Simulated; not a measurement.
# Real and imaginary parts of ε for AlN

AlN, hexagonal, space group P6₃mc (No. 186); a = 3.113 Å and c = 4.981 Å. The run used LDA, for independent particles, on a mesh of 12 × 12 × 7 k-points with the bands interpolated in between, with Gaussian lines of 0.17 eV full width.

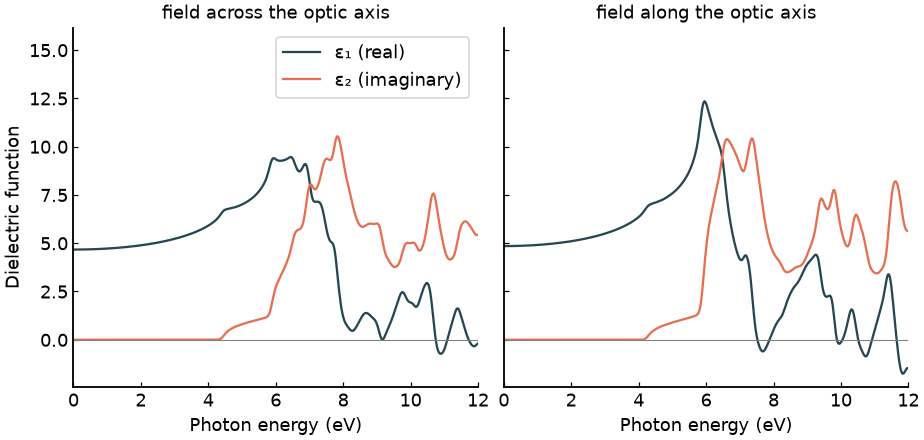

With the ions held still, the dielectric constant at zero frequency is 4.67 with the field across the optic axis; its root, 2.16, is the refractive index between the lattice vibrations and the gap. ε₂ is largest at 7.8 eV, where it reaches 10.5, with further clear peaks at 10.7 and 11.6 eV. ε₁ first turns negative at 10.7 eV. With the field along the optic axis, ε₁ starts from 4.85 (an index of 2.20). ε₂ is largest at 7.3 eV (10.4) and almost as large at 6.6 eV, with further clear peaks at 9.8 and 11.6 eV. ε₁ first turns negative at 7.5 eV. The smallest vertical gap is 4.24 eV; what little ε₂ shows below it comes from the line width.

The attraction between electron and hole is left out; it would move strength to lower energies. Local fields are left out too. LDA as a rule gives too small a gap, so direct absorption probably starts at a higher energy in the real crystal.

Unless a measurement is named, the values are calculated.

Cost of the run (SCF, optical response and bands, LDA, AlN, 4 atoms, k-mesh 8×8×5, cutoff 420 eV, dense mesh 12×12×7): 8.8 s of wall time on 4 threads of Arm Neoverse V2, shared host.
